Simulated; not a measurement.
# Charge state −1 of Lu_Al in AlN (P6_3mc), part 2 of 2

Aim: the structure, spin and electronic states of Lu_Al in AlN (P6_3mc) with charge −1. The model is a cell of 72 host atoms with 1 Al taken out and 1 Lu put in.

Plane-wave PAW DFT, r2SCAN; relaxation and single points of a defect supercell at fixed charge in a uniform background.

So far: The structure; Relaxation, r2SCAN.

### Step 2. Relaxation, r2SCAN (continued)

Level of this step: plane-wave PAW DFT, r2SCAN; relaxation of all atoms of a defect supercell at fixed charge in a uniform background; PAW set soft_1.

The steps of the relaxation:

```csv
step,energy less that of the first step (eV),largest force component (eV/Å)
1,0.0000,9.3113
2,-3.6105,2.8152
3,-4.8547,0.6441
4,-4.9212,0.7971
5,-5.0320,0.5410
6,-3.7938,3.4700
7,-5.1224,0.4636
8,-5.1381,0.1416
9,-5.1416,0.0689
10,-5.1382,0.1572
11,-5.1429,0.0051
```

Relaxation steps 6, 10 were tried and not accepted.

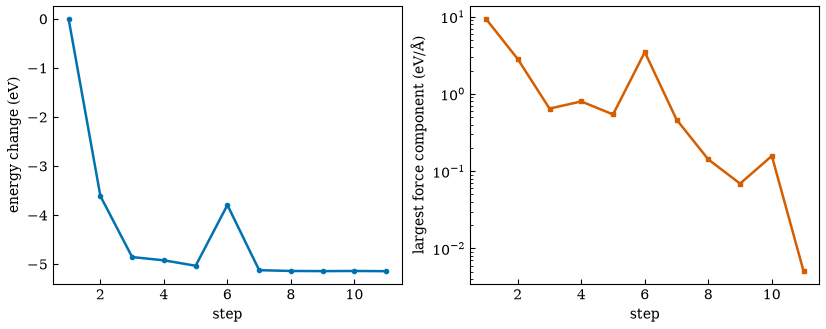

Energy and largest force along the relaxation.

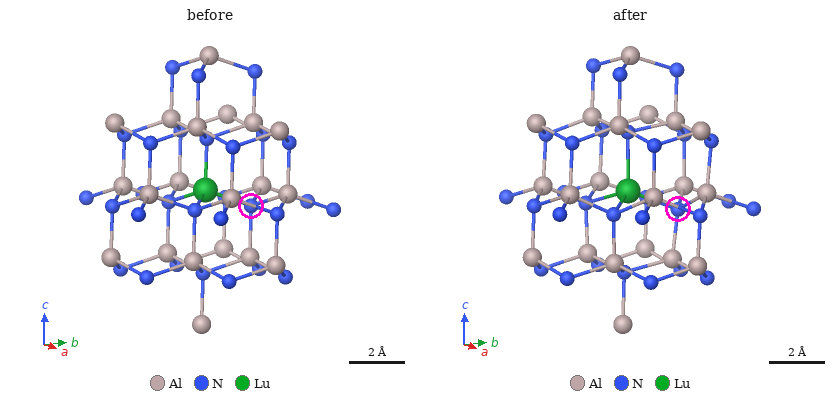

Before and after: the atoms that start within 5 Å of the centre. N43, which moves most, is ringed if it is among them.

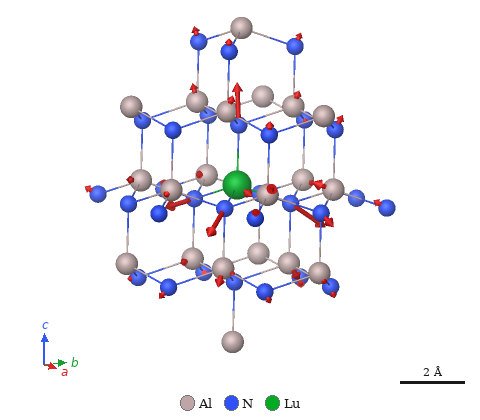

Displacements in the relaxation from the typed sites near the centre, exaggerated, the mean shift taken out; the longest in the cell stands for 0.27 Å.

The atoms that moved most (Å, from the sites as typed, ahead of the random displacement, the mean shift of all atoms taken out):

```csv
atom,dx,dy,dz,length
N43,-0.047,0.230,-0.143,0.274
N35,0.171,-0.152,-0.145,0.271
N40,-0.016,-0.012,0.240,0.241
N11,-0.191,-0.108,-0.069,0.230
Al66,0.008,-0.099,0.033,0.105
Al58,-0.082,0.056,0.030,0.104
N67,0.066,0.040,-0.057,0.096
Al33,0.039,-0.032,-0.071,0.087
```

The largest force component ends at 0.0051 eV/Å, within the tolerance of 0.02 eV/Å. The energy fell by 5.14 eV, counted from the randomly displaced start.

Neighbours of Lu34 at the end:

```csv
atom,distance (Å)
N35,2.108
N43,2.111
N11,2.172
N40,2.173
Al66,2.967
Al58,2.968
N36,3.018
Al41,3.108
Al33,3.111
Al45,3.126
Al37,3.127
Al9,3.129
Al26,3.141
Al42,3.141
```

### Step 3. Single point on the relaxed structure

Defect states can disperse in a cell of this size, so the energy is taken again at a 2×2×2 shifted mesh, on the relaxed structure. This run also reports how far each state near the gap is spread, and the spin density at the nuclei.

The sampling is now a 2×2×2 shifted mesh.

File qm1_M1.point/input.yaml:

```yaml
crystal:
  checkpoint: "../qm1_M1.relax.run"
  host: checkpoint
total_charge: -1
basis:
  ecutwfc: 500
  xc_grid: 2
hamiltonian:
  xc: r2scan
  pseudopotentials: { kind: paw, paw: { folder: soft_1 } }
kpoints:
  mp_grid: { grid: [2, 2, 2], shift: [0.5, 0.5, 0.5] }
magnetization:
  spin_polarized: true
  initial_magnetization: 1
  spin_locking: { lock_magnetization: hard }
scf:
  occupations: { method: fermi_dirac, width: 0.01 }
  max_iter: 100
output:
  forces: true
  eigenvalues: true
  charged_corrections:
    epsilon: [4.49, 4.49, 4.72]
    static_epsilon: [8.15, 8.15, 9.65]
    defect_position: [0.444444, 0.555556, 0.499602]
  eigenstates: { localisation: true }
  populations: true
  efg: {}
  band_densities: [{ bands: [v1, v1] }, { bands: [c1, c1] }]
  write_density: true
  write_potential: true
  volumetric_format: npy
checkpoint:
  read: "../qm1_M1.relax.run"
  write: "../qm1_M1.point.run"
  compress: false
  write_wavefunctions: false
  write_every: 100000
```

The run is started by

```sh
dft run input.yaml --threads 4 --pin off --max-ram 7536MiB --backend cpu --events-out ev --progress --plain --runs-dir out
```

Numbers of over 12 decimals in the logs are rounded to 6 here.

What it wrote:

```text
[...]
crystal.checkpoint: the structure is that of <dir>, a `relax` run, at its step 11: its result, under r2scan at a charge of -1 e; 72 atoms read, 0 with a starting moment; crystal.structure_sha256 for this input is
Lu: projections on atomic orbitals take those of the free atom [Kr 4d10] 4f14 5s2 5p6 5d1 6s2, of charge +0.00 (hamiltonian.pseudopotentials.projection_atoms); the dataset's partial waves leave at most 4.6e-5 of an orbital's norm unspanned inside its sphere
Lu: output.efg is read without spin–orbit coupling, which moves field gradients at and beside such atoms by some per cent and up to a factor of two; PAW files take it under magnetization.noncollinear and magnetization.spin_orbit
[...]
Crystal: 72 atoms, lattice volume = 748.907 Å³
Basis set: ecut = 500 eV, 18913 PW (Γ), exchange–correlation on 144×144×150 points (8 copies of the dense FFT grid, shifted against one another)
Bands: 228, of which v1, the nominal top of the filled ones, is band 156 counted from 1 (155 counted from 0)
Symmetry: 1 space group operations
[...]
k-points: 4 of 8 (time reversal used)
[...]
Stability of the state it starts from, as read at its close in the collinear treatment: not read, because the mixer in use, unlike msr1, does not test its closes by its own steps (another_mixer); its run was given moments
Starting moments: Σ|m| = 1 μB on 72 of 72 sites; this step starts from the density that it was given
[...]
SCF iter  10: F=-47616.018084 eV  HF=-47616.018084 eV  |F-HF|=1.16e-10  |Δ(HF+E_count)|=  5.82e-11  Δρ=4.85e-7 (↑4.85e-7 ↓4.62e-7)  dr2=4.57e-9  dr2_τ=4.62e-11  dr2_m=1.17e-10  M=1.000 μB ∫|m|=1.079 μB  ethr=6.31e-12  ⟨swp⟩=6.5  Hψ=7761  notcnv=0
SCF 1 converged in 10 iterations: F = -47616.018084 eV  dr2 = 4.57e-9
[...]
this state was not tested for a lower state beside it, because the mixer in use, unlike msr1, does not test its closes by its own steps (another_mixer; see scf.mixing.algorithm and scf.lower_state_search)
SCF converged after 10 iterations
Magnetization: 1.0000 μB (156.0000 up, 155.0000 down)
Absolute magnetization: 1.0833 μB (∫|ρ↑−ρ↓|, with the PAW one-centre terms)
[...]
Per-site moments (μB) at R_I (Å): [(7.866454163367623e-6, 0.775726), (0.00046964, 0.762189), (0.0010531, 0.777181), [... 69 left out ...]
Free energy (F): -47616.018084 eV
[...]
Internal energy: -47616.018084 eV  (E = F + TS)
E sigma→0 (E₀):  -47616.018084 eV
Fermi energy:    12.248040 (↑ 12.281817, ↓ 10.167616) eV
[...]
--- Forces (eV/Å), atoms counted from 1 ---
  atom   1  Al     0.02794777    -0.01435888    -0.03266730
  atom   2  Al    -0.02488648     0.00453364    -0.01246412
  [... 6 atoms left out ...]
  atom   9  Al     0.02345024    -0.02716359    -0.03186247
  [... 1 atom left out ...]
  atom  11  N      0.02638364    -0.02365238     0.01961041
  [... 22 atoms left out ...]
  atom  34  Lu     0.01244297     0.02108340    -0.01644878
  atom  35  N      0.00335093    -0.01192493     0.04898105
  atom  36  N     -0.04885938     0.02914800     0.02973524
  [... 3 atoms left out ...]
  atom  40  N     -0.04089803     0.01563162     0.01565251
  [... 2 atoms left out ...]
  atom  43  N      0.01591463    -0.04728764     0.00501134
  [... 1 atom left out ...]
  atom  45  Al     0.02598270    -0.00921746    -0.01228957
  [... 12 atoms left out ...]
  atom  58  Al    -0.01255011     0.01061992    -0.00624911
  [... 7 atoms left out ...]
  atom  66  Al     0.00385365    -0.00411611    -0.01398274
  [... 6 atoms left out ...]
  max |Σ_I F_I| component: 9.84e-3 eV/Å
--- PAW observables at the nuclei: V_zz in 10²¹ V/m², potentials from the cell's mean, atoms counted from 1 ---
  [... 16 lines on atoms farther from the defect left out ...]
  atom   9  Al V_zz =    +0.504985   η = 0.3789   by run symmetry: allowed
            electrostatic potential = -1231.288088 V   contact ρ = 10108.195074 e/Å³   contact ρ_s (e/Å³): all electrons +0.002799, valence +0.002884
  [... 2 lines on atoms farther from the defect left out ...]
  atom  11  N  V_zz =    -2.313015   η = 0.0413   by run symmetry: allowed
[...]
atom  34  Lu V_zz =   -18.045948   η = 0.6032   by run symmetry: allowed
[...]
atom  35  N  V_zz =    -2.639844   η = 0.2643   by run symmetry: allowed
[...]
atom  36  N  V_zz =    +0.391494   η = 0.0714   by run symmetry: allowed
[...]
atom  40  N  V_zz =    -2.047025   η = 0.2489   by run symmetry: allowed
[...]
atom  43  N  V_zz =    -2.609983   η = 0.2713   by run symmetry: allowed
[...]
atom  45  Al V_zz =    -0.897433   η = 0.3979   by run symmetry: allowed
[...]
atom  58  Al V_zz =    +0.968476   η = 0.3737   by run symmetry: allowed
[...]
atom  66  Al V_zz =    +0.965513   η = 0.4313   by run symmetry: allowed
[...]
F Makov-Payne    = n/a  (the rows are of the electrons' constant alone; dft place-levels tells what screens the charge)
[...]
--- Band table (eV; the first three rows and the last of 8) ---
[...]
[... further k-points left out ...]
--- Löwdin populations: 72 sites ---
  site symbol       q [e]    m [muB]
     0     Al      1.8682     0.0005
     1     Al      1.8810     0.0067
  [... 6 atoms left out ...]
     8     Al      1.8757     0.0029
  [... 1 atom left out ...]
    10      N      6.0287     0.0296
  [... 22 atoms left out ...]
    33     Lu     24.3051     0.2411
    34      N      5.9942     0.0241
    35      N      6.0524    -0.0006
  [... 3 atoms left out ...]
    39      N      6.0028     0.0107
  [... 2 atoms left out ...]
    42      N      5.9951     0.0247
  [... 1 atom left out ...]
    44     Al      1.8776     0.0035
  [... 12 atoms left out ...]
    57     Al      1.9761     0.1594
  [... 7 atoms left out ...]
    65     Al      1.9764     0.1603
  [... 6 atoms left out ...]
  spilling = 0.008111 (of n_electrons = 311.000000)
--- Band densities, each state counted as filled ---
  window                                       electrons  max residual (eV)  cut levels
  bands: [v1, v1]                    1.000000 + 1.000000             2.3e-4           0
  bands: [c1, c1]                    1.000000 + 1.000000             2.5e-4           0
```

Wall time 3.3 min (4 threads of Arm Neoverse V2, shared host); peak memory 4.8 GiB; 12 min of CPU time.

Reading the cycles: dr2 is the Hartree energy of the density residual (eV), the measure of convergence; HF is the Harris–Foulkes estimate of the energy, which meets the free energy F at convergence.

Under r2SCAN at a 2×2×2 shifted mesh the largest force component on this structure is 0.07 eV/Å.

States next to the filling edge at the first k-point, on the run's own zero (eigenstates.tsv). The participation number counts the atoms that a state is spread over, of 72; bands count from 0.

```csv
spin,band,energy (eV),occupation,participation,largest share on,share
down,149,6.892,1.00,31.0,N11,0.08
down,150,6.949,1.00,38.2,N11,0.05
down,151,7.050,1.00,26.8,Lu34,0.11
down,152,7.095,1.00,15.8,N40,0.16
down,153,7.351,1.00,12.9,N43,0.14
down,154,7.541,1.00,7.5,N35,0.27
down,155,13.004,0.00,26.6,Lu34,0.14
down,156,13.090,0.00,33.3,Lu34,0.12
down,157,13.297,0.00,54.8,Lu34,0.06
down,158,13.346,0.00,56.3,Lu34,0.06
down,159,13.395,0.00,58.5,Lu34,0.06
up,150,6.930,1.00,38.7,N11,0.05
up,151,7.029,1.00,26.9,Lu34,0.10
up,152,7.077,1.00,17.8,N40,0.13
up,153,7.321,1.00,13.6,N43,0.14
up,154,7.514,1.00,7.6,N35,0.27
up,155,11.690,1.00,10.3,Lu34,0.19
up,156,13.021,0.00,24.3,Lu34,0.15
up,157,13.172,0.00,46.9,Lu34,0.09
up,158,13.277,0.00,47.0,Lu34,0.08
up,159,13.355,0.00,51.1,Lu34,0.08
up,160,13.424,0.00,64.0,N32,0.03
```

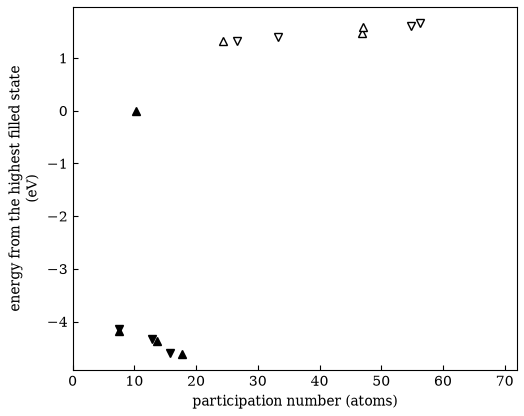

States next to the filling edge at the first k-point: energy against spread. Filled marks are occupied, open marks empty; triangles up and down are the spins.

Under r2SCAN at the first k-point of a 2×2×2 shifted mesh, the highest filled state is spin up, spread over 10 of 72 atoms, and the lowest empty one, 1.31 eV above it, is spin down, spread over 27 of 72 atoms.

Valence electrons by atom (Löwdin), nearest atoms first, with the excess over far atoms of the same element, which can also hold differences between inequivalent host sites (the log counts sites from 0):

```csv
atom,distance from the centre (Å),electrons,excess
Lu34,0.07,24.305,-
N11,2.12,6.029,-0.050
N40,2.14,6.003,-0.076
N35,2.15,5.994,-0.084
N43,2.15,5.995,-0.083
Al66,3.02,1.976,0.106
Al58,3.03,1.976,0.106
N36,3.05,6.052,-0.026
```

The largest moments in the atoms' spheres: Lu34 0.05, N67 0.04, N72 0.03, N64 0.03, N43 0.02, N35 0.02 μB.

Isotropic hyperfine couplings from the contact spin densities (Fermi contact term with core polarisation, no dipolar part), the largest:

```csv
atom,isotope,distance from the centre (Å),contact spin density (e/Å³),A (MHz)
Lu34,175Lu,0.07,2.81,212.2
Al58,27Al,3.03,0.295,50.9
Al66,27Al,3.02,0.292,50.5
N67,14N,3.72,0.808,38.7
Al53,27Al,5.35,0.215,37.2
Al61,27Al,5.35,0.212,36.7
N72,14N,3.69,0.530,25.4
N64,14N,3.69,0.521,24.9
Al18,27Al,5.37,0.130,22.5
Al13,27Al,3.13,0.127,22.0
```

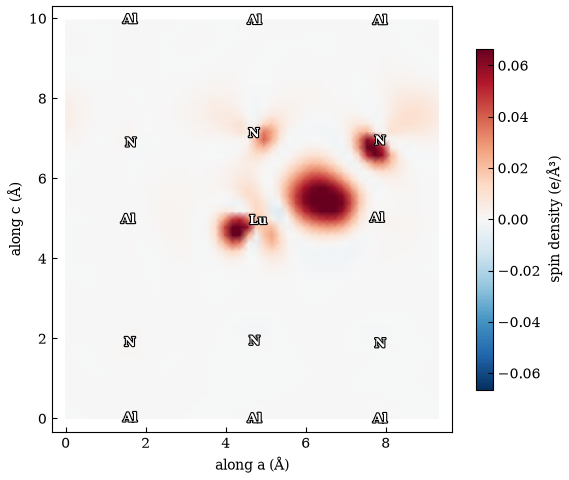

Spin density in the ac plane at fractional y = 0.556, through the centre, with atoms of Al and N and Lu within 0.45 Å of it.

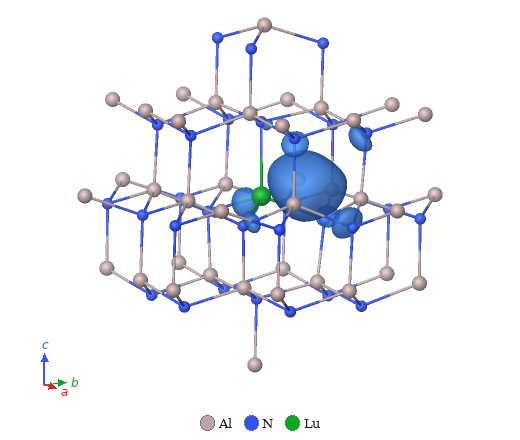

Surface of spin density = 0.036 e/Å³, which holds about 50 % of the integral of its size. Atoms within 5.5 Å of the centre are drawn.

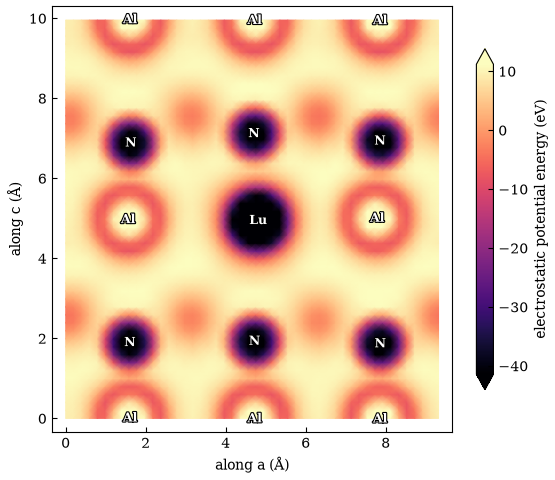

Electrostatic potential energy in the ac plane at fractional y = 0.556, through the centre, with atoms of Al and N and Lu within 0.45 Å of it. With pseudopotentials it is smooth inside the atoms' cores, unlike the true potential.

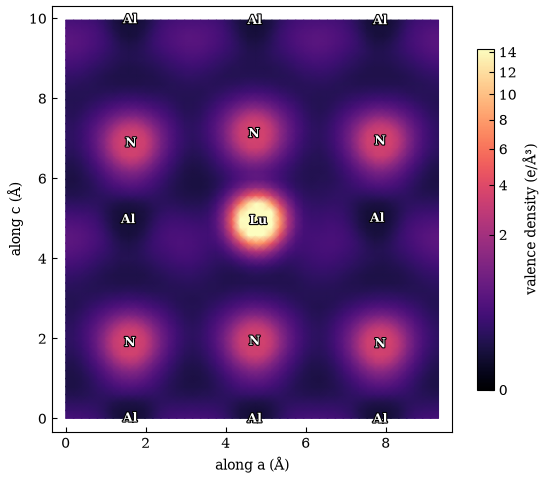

Valence density in the ac plane at fractional y = 0.556, through the centre, with atoms of Al and N and Lu within 0.45 Å of it. It is the smooth field of the valence electrons, not physical close to the nuclei. The colour scale is stretched toward low values.

From the caveats of place-levels on the r2SCAN run of this state at a 2×2×2 shifted mesh, each cut to its opening words:

- charge −1 (1 μB): its displacements don't fall off away from the defect: farther atoms stand 0.022 Å off the host's places
- charge −1 (1 μB): flagged: stability check not made

### Step 4. Outcome

```yaml
charge: −1
total_moment: 1.00 μB, locked in the input
energy_gained_in_the_first_finished_relaxation_of_this_state_as_set_up: 5.14 eV, from the randomly displaced start
largest_displacement_from_the_ideal_sites: 0.27 Å
neighbours_of_lu34: N 2.11, N 2.11, N 2.17, N 2.17, Al 2.97, Al 2.97, N 3.02 Å
move_of_lu34_off_its_site: 0.07 Å
highest_filled_state_at_the_first_k_point: spin up, spread over 10 of 72 atoms
lowest_empty_state_at_the_first_k_point: 1.31 eV above it, spin down, spread over 27 of 72 atoms
largest_contact_hyperfine_coupling: 212 MHz (175Lu, Lu34)
```

At charge −1 the cell relaxes by 5.14 eV from its start (a figure that depends in part on that start) in its first finished relaxation; after the last one (r2SCAN) atoms stand up to 0.27 Å from the ideal sites; at the first k-point the highest filled state is spread over 10 of 72 atoms and the lowest empty one lies 1.31 eV above it. place-levels (r2SCAN) holds charge −1 at 1 μB, and puts (0/−1) at 5.26 eV above the valence top, with a gap of 4.88 eV. The energy fell by 5.143 eV from the randomly displaced start; against the sites as typed, N43 ends farthest off, by 0.27 Å, once the mean shift is taken out. Against a neutral run at the same places, place-levels reads the difference in charge as narrow (1.19 Å where it is widest against the cell, wide from 1.40 Å); the carrier so read can be that of either run. Limits: r2SCAN makes the gap too small and tends to spread out bound carriers; spin–orbit coupling, which can matter with heavy atoms, is left out.

[Logs are printed without paths, hosts, clocks, repeated set-up lines and the standing remarks that a program may print on its own settings, such as how far it seeks lower states.]

[Hosts, paths, dates, database ids (printed as entryN), source tags and the programs' standing remarks are cut or masked in the printed files.]

[A defect's name tells the site on which it was built; relaxed atoms can leave that site.]

[For some hosts the program warned that the k-mesh of the response run may be too coarse for force constants and the static dielectric constant; such warnings are not shown here.]
